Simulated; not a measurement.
# Single-point calculation, with input and output: EuY3Al8Ge8 (part 1 of 2)

EuY3Al8Ge8 (20 atoms in the cell), computed with DFT PBE, scalar-relativistic, plane waves, PAW, spin-polarised.

The structure derives from an entry of the Crystallography Open Database. It belongs to a series of runs on one base structure; here: search for the state of the open shells. Figures and captions count atoms from 1; the log counts them from 0 in places.

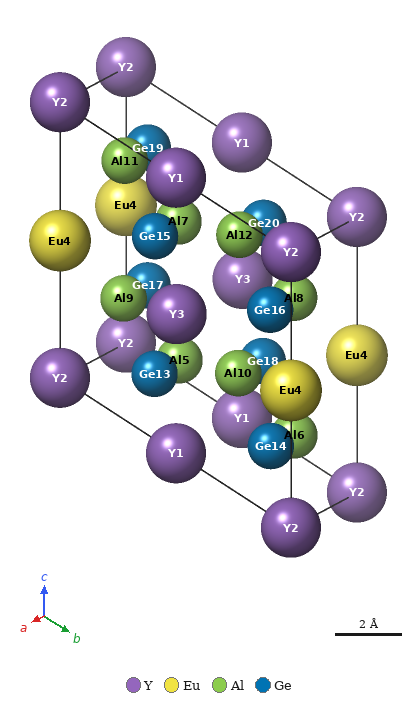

*The input geometry (spheres-only view of the cell of the calculation, seen slightly off an axis; atoms are numbered from 1 in the order of the input). An atom can appear more than once, as a periodic image.*

Input
```yaml
crystal:
  lattice:
    - [0.0, 0.0, -6.7491014382]
    - [-4.2761898299, 7.4065780599, 0.0]
    - [8.5523796699, -5.8e-09, 0.0]
  atoms:
    - { symbol: "Y", position: [0.9953466317, 0.4992615436, -0.0018388498] }
    - { symbol: "Y", position: [0.9996329267, -0.0018174609, 7.17532e-05] }
    - { symbol: "Y", position: [0.9980532026, 0.5028733641, 0.5055329341] }
    - { symbol: Eu, position: [1.0035733624, -0.0003516856, 0.4993340961], spin: 6.0 }
    - { symbol: Al, position: [0.3694357305, 0.3354244054, 0.1669793344] }
    - { symbol: Al, position: [0.3683842554, 0.8325891612, 0.1649051619] }
    - { symbol: Al, position: [0.3711850539, 0.3316154129, 0.6685716916] }
    - { symbol: Al, position: [0.3637745925, 0.8302976537, 0.6622912282] }
    - { symbol: Al, position: [0.6341495858, 0.1694500726, 0.3347060927] }
    - { symbol: Al, position: [0.6297470724, 0.6648137884, 0.3324035149] }
    - { symbol: Al, position: [0.6290415266, 0.1727247885, 0.8358510827] }
    - { symbol: Al, position: [0.6298522702, 0.6698809239, 0.8374195146] }
    - { symbol: Ge, position: [0.7308542169, 0.3309055083, 0.1612096889] }
    - { symbol: Ge, position: [0.73932087, 0.8368305906, 0.1752401457] }
    - { symbol: Ge, position: [0.7357353783, 0.3345269686, 0.6632261534] }
    - { symbol: Ge, position: [0.7385048476, 0.8336782495, 0.6681614884] }
    - { symbol: Ge, position: [0.265967373, 0.1681824742, 0.3341325339] }
    - { symbol: Ge, position: [0.26526112, 0.666352875, 0.3304522348] }
    - { symbol: Ge, position: [0.260368242, 0.1671765041, 0.83296659] }
    - { symbol: Ge, position: [0.2610091978, 0.6689334582, 0.8328282891] }
basis:
  ecutwfc: 420
kpoints:
  mp_grid: { grid: [1, 1, 1], shift: [0.0, 0.0, 0.0] }
hamiltonian:
  xc: pbe
scf:
  occupations: { method: gaussian, width: 0.05 }
output:
  forces: true
  stress: true
  eigenvalues: true
  populations: true
  hubbard: { sites: [{ species: Eu, l: f }] }
magnetization:
  spin_polarized: true
```

Hardware: 8 threads of Arm Neoverse V1, 24 GiB of memory available, shared host.

Launch command:
```bash
dft run input.yaml --threads 8 --pin off --max-ram 14336MiB --backend cpu --events-out ev --progress --plain --runs-dir out
```

The program's output
```
Warning: where an SCF of this run starts from atoms to list the orders of its open shells, Eu (site 3, from 0) starts with 6.32 μB on its 4f shell, in the place of the 6.00 μB that the deck gives it: an open f shell starts with all that it can hold by Hund's first rule. To start from spheres of the given moment, type scf.initial_density.shell_occupations: []
Eu: projections on atomic orbitals take those of the free atom [Kr 4d10] 4f7 5s2 5p6 5d0 6s2, of charge +0.00 (hamiltonian.pseudopotentials.projection_atoms); the dataset's partial waves leave at most 1.0e-3 of an orbital's norm unspanned inside its sphere
Engine: dft, aarch64-unknown-linux-gnu
Pseudopotentials: kind: paw
Pseudopotential: Y, paw, valence charge 11, recommended cutoff 420 eV (normal), Y.paw
Pseudopotential: Eu, paw, valence charge 17, recommended cutoff 420 eV (normal), Eu.paw
Pseudopotential: Al, paw, valence charge 3, recommended cutoff 420 eV (normal), Al.paw
Pseudopotential: Ge, paw, valence charge 14, recommended cutoff 420 eV (normal), Ge.paw
Functional definition: PBE
  parameter kappa = 0.804
  parameter beta = 0.06672455060314922
  exchange = pbe_x(kappa = kappa, mu = beta*pi^2/3)
  correlation = pbe_c(beta = beta)
Crystal: 20 atoms, lattice volume = 427.514 Å³
Basis set: ecut = 420 eV, 8429 PW (Γ), exchange–correlation on 96×120×120 points (8 copies of the dense FFT grid, shifted against one another)
Bands: 116, of which v1, the nominal top of the filled ones, is band 93 counted from 1 (92 counted from 0)
Symmetry: 1 space group operations
Space group: P1 (ITA 1), of the structure as read, at distance tolerance 7.5e-5 Å
Magnetic group: BNS 1.1 (UNI 1), of the structure as read, at distance tolerance 7.5e-5 Å
k-points: 1
Non-local potential: Y, projectors of the file, l = 0: 3, l = 1: 2, l = 2: 2, l = 3: 1
Non-local potential: Eu, projectors of the file, l = 0: 3, l = 1: 2, l = 2: 2, l = 3: 3
Non-local potential: Al, projectors of the file, l = 0: 2, l = 1: 2, l = 2: 1
Non-local potential: Ge, projectors of the file, l = 0: 2, l = 1: 2, l = 2: 3, l = 3: 1
PAW form: soft (Blöchl's): semilocal exchange-correlation on the pseudo side does not see the compensation charge
PAW one-centre angular grid: Y, 590 points (default); XC on 64 Gauss nodes
PAW one-centre angular grid: Eu, 590 points (default); XC on 64 Gauss nodes
PAW one-centre angular grid: Al, 110 points (default); XC on 64 Gauss nodes
PAW one-centre angular grid: Ge, 590 points (default); XC on 64 Gauss nodes
Initial density: superposition of atomic densities (chi_scale 0.1, normalization cell, long waves kept (reshape's long-wave potential 0.05 eV rms))
Starting moments: Σ|m| = 6 μB on 1 of 20 sites
Initial wavefunctions: pseudopotential atomic-orbital guess
Functional: x = pbe(κ = 0.804, μ = 0.2195149727645171), c = pbe(β = 0.06672455060314922)
iter 1 solved again at ethr=2.75e-3 eV; its pass at ethr=3.10e-3 eV (dr2=5.12e0 eV) is discarded
SCF iter   1: F=—  HF=-58980.449610 eV  |F-HF|=—  |Δ(HF+E_count)|=         —  Δρ=1.61e-2 (↑1.50e-2 ↓1.61e-2)  dr2=5.13e0  dr2_m=1.40e-1  M=6.000 μB ∫|m|=7.079 μB  β_m=0.30  ethr=2.75e-3  ⟨swp⟩=1.0  Hψ=1106  notcnv=0
Mixer restart at iter 1: flushing history
preconditioner: auto → Kerker (q_TF=auto, 2.375 Å⁻¹)  [metal: Δε(μ)=0.039 eV  Ē_g=17.350 eV  σ=0.050 eV  W_gap=0.42  n_scr=94 (ndim 8)  ℏωp=24.0 eV  f_vac=0.000  D(μ)=19.31/eV (n_scr^D=150)]
spin=Collinear: Kerker preconditioning applied to the charge; magnetization (m = ρ↑ − ρ↓) channel mixes plain (no charge-response kernel on spin).
SCF iter   2: F=—  HF=-58980.155660 eV  |F-HF|=—  |Δ(HF+E_count)|=   2.94e-1  Δρ=1.22e-2 (↑1.15e-2 ↓1.22e-2)  dr2=3.05e0  dr2_m=8.91e-2  M=6.000 μB ∫|m|=7.178 μB  β_m=0.65  ethr=2.75e-3  ⟨swp⟩=2.0  Hψ=252  notcnv=0
SCF iter   3: F=—  HF=-58979.915812 eV  |F-HF|=—  |Δ(HF+E_count)|=   2.40e-1  Δρ=3.26e-3 (↑3.26e-3 ↓2.63e-3)  dr2=2.00e-1  dr2_m=5.36e-3  M=6.000 μB ∫|m|=7.521 μB  β_m=0.64  ethr=1.64e-3  ⟨swp⟩=2.5  Hψ=322  notcnv=0  defer=13
SCF iter   4: F=—  HF=-58979.933372 eV  |F-HF|=—  |Δ(HF+E_count)|=   1.76e-2  Δρ=2.74e-3 (↑2.74e-3 ↓1.18e-3)  dr2=9.61e-2  dr2_m=4.31e-3  M=6.000 μB ∫|m|=7.653 μB  β_m=0.82  ethr=1.08e-4  ⟨swp⟩=2.0  Hψ=442  notcnv=0  defer=32
SCF iter   5: F=—  HF=-58979.989783 eV  |F-HF|=—  |Δ(HF+E_count)|=   5.64e-2  Δρ=8.08e-4 (↑8.08e-4 ↓4.52e-4)  dr2=8.79e-3  dr2_m=4.75e-4  M=6.000 μB ∫|m|=7.737 μB  β_m=0.77  ethr=5.16e-5  ⟨swp⟩=3.0  Hψ=435  notcnv=0  defer=32
SCF iter   6: F=—  HF=-58979.986137 eV  |F-HF|=—  |Δ(HF+E_count)|=   3.65e-3  Δρ=9.02e-4 (↑9.02e-4 ↓2.79e-4)  dr2=8.64e-3  dr2_m=7.40e-4  M=6.000 μB ∫|m|=7.766 μB  β_m=0.65  ethr=4.73e-6  ⟨swp⟩=2.0  Hψ=435  notcnv=0  defer=32
SCF iter   7: F=—  HF=-58979.985160 eV  |F-HF|=—  |Δ(HF+E_count)|=   9.77e-4  Δρ=2.49e-4 (↑2.49e-4 ↓1.59e-4)  dr2=1.67e-3  dr2_m=4.62e-5  M=6.000 μB ∫|m|=7.763 μB  β_m=0.82  ethr=4.65e-6  ⟨swp⟩=2.0  Hψ=413  notcnv=0  defer=32
SCF iter   8: F=—  HF=-58979.984990 eV  |F-HF|=—  |Δ(HF+E_count)|=   1.70e-4  Δρ=6.47e-5 (↑6.35e-5 ↓6.47e-5)  dr2=2.32e-4  dr2_m=3.30e-7  M=6.000 μB ∫|m|=7.757 μB  β_m=0.91  ethr=8.99e-7  ⟨swp⟩=2.0  Hψ=410  notcnv=0  defer=32
SCF iter   9: F=—  HF=-58979.984997 eV  |F-HF|=—  |Δ(HF+E_count)|=   7.05e-6  Δρ=5.15e-5 (↑5.15e-5 ↓2.37e-5)  dr2=3.61e-5  dr2_m=2.04e-6  M=6.000 μB ∫|m|=7.755 μB  β_m=0.92  ethr=1.24e-7  ⟨swp⟩=2.0  Hψ=340  notcnv=0  defer=32
SCF iter  10: F=—  HF=-58979.983181 eV  |F-HF|=—  |Δ(HF+E_count)|=   1.82e-3  Δρ=2.63e-5 (↑2.63e-5 ↓1.35e-5)  dr2=6.54e-6  dr2_m=4.97e-7  M=6.000 μB ∫|m|=7.754 μB  β_m=0.77  ethr=1.94e-8  ⟨swp⟩=2.0  Hψ=413  notcnv=0  defer=32
SCF iter  11: F=—  HF=-58979.983180 eV  |F-HF|=—  |Δ(HF+E_count)|=   1.28e-6  Δρ=4.29e-6 (↑4.29e-6 ↓3.65e-6)  dr2=2.44e-7  dr2_m=1.13e-8  M=6.000 μB ∫|m|=7.754 μB  β_m=0.88  ethr=3.51e-9  ⟨swp⟩=2.0  Hψ=413  notcnv=0  defer=32
SCF iter  12: F=—  HF=-58979.983180 eV  |F-HF|=—  |Δ(HF+E_count)|=   1.29e-7  Δρ=3.16e-6 (↑3.16e-6 ↓1.20e-6)  dr2=5.77e-8  dr2_m=9.05e-9  M=6.000 μB ∫|m|=7.754 μB  β_m=0.81  ethr=1.31e-10  ⟨swp⟩=2.0  Hψ=418  notcnv=0  defer=32
SCF iter  13: F=—  HF=-58979.983180 eV  |F-HF|=—  |Δ(HF+E_count)|=   3.29e-8  Δρ=9.47e-7 (↑9.47e-7 ↓6.98e-7)  dr2=1.19e-8  dr2_m=4.84e-10  M=6.000 μB ∫|m|=7.754 μB  β_m=0.70  ethr=3.10e-11  ⟨swp⟩=2.0  Hψ=413  notcnv=0  defer=32
SCF iter  14: F=-58979.983180 eV  HF=-58979.983180 eV  |F-HF|=2.12e-9  |Δ(HF+E_count)|=   2.37e-9  Δρ=6.97e-7 (↑6.97e-7 ↓2.17e-7)  dr2=3.72e-9  dr2_m=4.41e-10  M=6.000 μB ∫|m|=7.754 μB  ethr=6.38e-12  ⟨swp⟩=11.5  Hψ=1145  notcnv=0
SCF 1 converged in 14 iterations: F = -58979.983180 eV  dr2 = 3.72e-9
  greatest PAW one-centre occupation: 1.000 electrons in one spin orbital (limit 2), on the Eu atom at site 3 (counted from 0), in its partial waves of l = 0
```

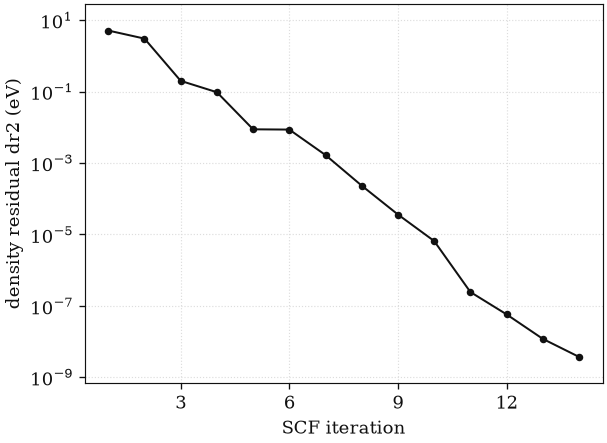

*Convergence of the self-consistent field: density residual dr2 against the SCF iteration.*

The residual falls at every step.

```
SCF converged after 14 iterations
Magnetization: 6.0000 μB (96.0000 up, 90.0000 down)
Absolute magnetization: 7.7602 μB (∫|ρ↑−ρ↓|, with the PAW one-centre terms)
Spin contamination: 0.8313 ħ² per cell (⟨S²⟩ above its minimum at these occupations)
Per-site moments (μB) at R_I (Å): [(-0.005966911318360099, 1.251988832664587), (-0.006669889046599203, 1.2415637087362479), (-0.00562601345189545, 1.2352889017282118), (6.608129529413103, 1.233564543110283), (-0.009689273801602288, 1.0063615439331517), (-0.007957636227189094, 1.0331769273709985), (-0.007822348504342424, 1.0152322470952573), (-0.008657225489074672, 1.0434059925027548), (-0.0078110253034160484, 1.0250282177198327), (-0.007495421146713159, 1.014786766546246), (-0.007785623540677496, 1.0265280675828399), (-0.010386108106458946, 1.0269675315840754), (-0.03164358139202776, 1.0063615439331517), (-0.04001848369493793, 1.0331769273709985), (-0.03556560026265337, 1.0152322470952573), (-0.04327940246952764, 1.0434059925027548), (-0.0408993424238993, 1.0250282177198327), (-0.03646245705337756, 1.014786766546246), (-0.042099325294878996, 1.0265280675828399), (-0.03245181948734957, 1.0269675315840754)]
Free energy (F): -58979.983180 eV
Harris-Foulkes:  -58979.983180 eV  (|F-HF|=2.12e-9)
Internal energy: -58979.961826 eV  (E = F + TS)
E sigma→0 (E₀):  -58979.972503 eV
Entropy (-TS):   -0.021354 eV (-1.068 meV/atom)
Fermi energy:    9.097680 eV
--- Per-component energies (eV) ---
  E_band       = -1414.980372
  E_kinetic    = 2345.073705
  E_local      = -24837.764362  (includes V_loc(G=0)·N_el)
  E_nonlocal   = 4042.879856
  E_hartree    = 10748.307621
  E_xc         = -1626.309731
  E_vxc        = -1557.494019  (∫ρ·V_xc dr)
  E_paw        = -34754.061766  (= ΣΔE_a)
  E_vpaw       = -2904.290807  (= ΣTr[D̂ρ^β])
  E_aug_tail   = 0.002329  (compensation charges beyond the density's cutoff)
  E_ewald      = -14898.089478
  E_smearing   = -0.021354  (= −TS)
  E_closure    = 0.000000  (closes the sum)
  Σ components = -58979.983180   (vs F -58979.983180, Δ=0.00e0)
--- Forces (eV/Å), atoms counted from 1 ---
  atom   1  Y      0.00423010     0.07436444    -0.09895385
  atom   2  Y     -0.01093722     0.15691191     0.01635204
  atom   3  Y     -0.31255111    -0.13662288    -0.06704710
  atom   4  Eu     0.07084717     0.07719220     0.09163119
  atom   5  Al     0.02581420    -0.22774759     0.74667191
  atom   6  Al    -0.16762360    -0.07865656     0.43995967
  atom   7  Al    -0.11461476     0.11804866     0.77792270
  atom   8  Al     0.08086552     0.00907850     0.22759644
  atom   9  Al    -0.17805248     0.07908789    -0.45863719
  atom  10  Al     0.19987496     0.06855741    -0.74408797
  atom  11  Al    -0.12704696    -0.18131742    -0.55564803
  atom  12  Al     0.12355769     0.13783389    -0.44962733
  atom  13  Ge     0.27681106     0.06039559    -0.03026524
  atom  14  Ge    -0.32892184    -0.15927608     0.54227682
  atom  15  Ge     0.18664129     0.07712546     0.20554723
  atom  16  Ge    -0.05762558     0.06571742     0.68643506
  atom  17  Ge    -0.09402935     0.11240893    -0.32884782
  atom  18  Ge     0.01255291    -0.08989653    -0.08897619
  atom  19  Ge     0.31331782     0.03163539    -0.40683832
  atom  20  Ge     0.09688867    -0.19484083    -0.50547110
  max |Σ_I F_I| component: 7.07e-6 eV/Å
```

Run time: the PBE single point behind this (20 atoms in its input) took 3.9 s of wall time on 8 threads of Arm Neoverse V1. The machine was shared with other jobs. The program was a development build.
